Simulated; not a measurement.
# Zone-centre vibrations of RbCl

RbCl (space group Fm3̄m, No. 225); a = 6.377 Å. Zone-centre modes computed with LDA from displaced atoms in supercells that cover a 6 × 6 × 6 mesh of wavevectors (a plane-wave cutoff of 420 eV and 6 × 6 × 6 k-points for the unit cell), at the computed lattice constants. Each line is drawn with a width of 12 cm⁻¹, chosen for the plot; the lines are those of transverse modes, and the longitudinal ones of polar modes lie higher.

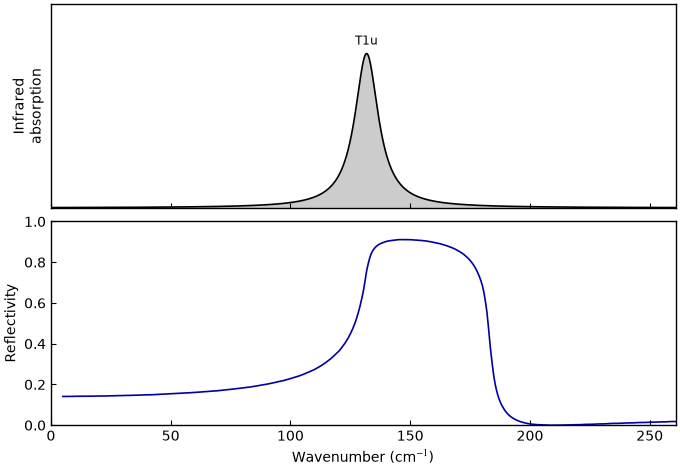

With two atoms in the primitive cell there are 3 optical modes. The two transverse ones lie at 131.8 cm⁻¹; the longitudinal one is lifted by its electric field. More than 80 % of the light is reflected from about 135 to 175 cm⁻¹: the reststrahlen band. The reflectivity treats each mode as an oscillator whose damping is assumed to be 2 % of its frequency.

Measured cost: 13 min on 16 threads of Arm Neoverse V2, shared host (finite-displacement phonons and thermal conductivity, LDA, RbCl, 2 atoms in the unit cell, k-mesh 6×6×6, cutoff 420 eV, q-mesh 6×6×6, third-order supercell 3×3×3, dense mesh 17×17×17).
